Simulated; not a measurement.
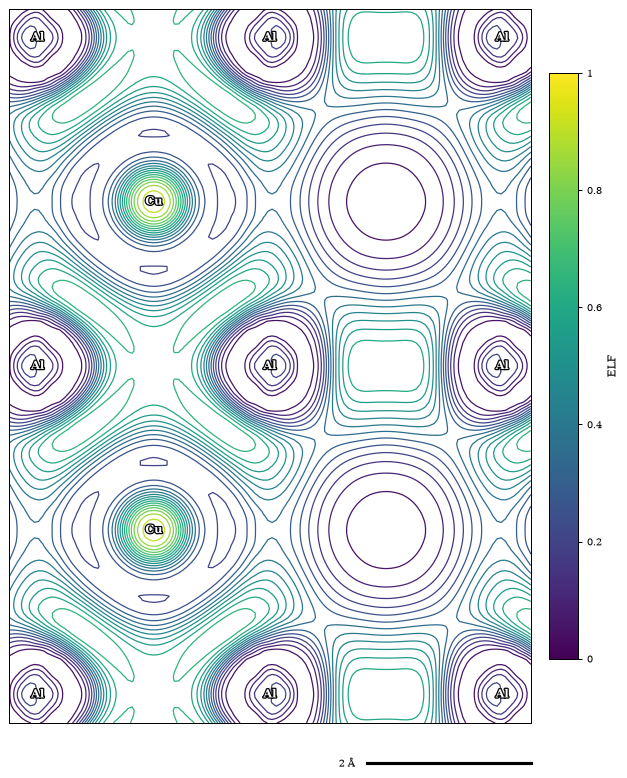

The picture shows: Al$_{2}$Cu. Electron localisation function on the (101) plane of the conventional cell.

Space group Fm-3m; a structure from a database of computed crystals, not necessarily the ambient phase; computed without spin polarisation.

Method: DFT LDA, scalar-relativistic, plane waves, PAW.

Question: Describe what can be read from this map.

Answer: Atoms in the plane: Al and Cu.
Al–Cu (2.46 Å): the ELF peaks at about 0.70 between the atoms.
The features right at Cu lie inside the PAW spheres, where the map follows smoothed inner orbitals and isn't to be read closely.

Question: Does the calculation give a band gap?

Answer: It is gapless in this calculation (a metal or semimetal).

Cost: the LDA single point behind this (3 atoms in its input) took 40 s of wall time on one thread of Intel Xeon 6975P-C (Granite Rapids), with a peak memory of 0.67 GiB. The host was shared with other jobs. The program was a development build.
